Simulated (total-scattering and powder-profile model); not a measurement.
# Thermal motion in the pair distribution function of Mg₂RuH₆

Mg₂RuH₆ (space group Fm3̄m, No. 225), a = 6.595 Å (computed by DFT). G(r) was computed for X-rays from the same positions with three strengths of thermal motion, and cut at Q = 30 Å⁻¹.

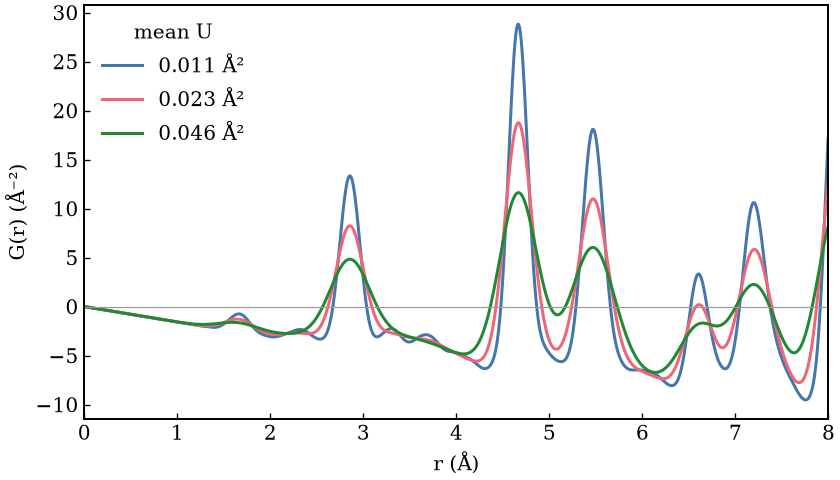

The highest peak shown, at 4.66 Å, sinks from 28.8 to 11.6 Å⁻² as the mean square displacement of the atoms (along one direction) goes from 0.011 to 0.046 Å². A pair's distance spreads by the displacements of both atoms, so its peak has the variance Uᵢ + Uⱼ; the number of pairs, and with it the area, stays. The model lets near neighbours move partly together, which keeps the first peaks sharper than the far ones. The structure is taken as given: this run doesn't tell whether it is the form that the compound takes at room conditions.
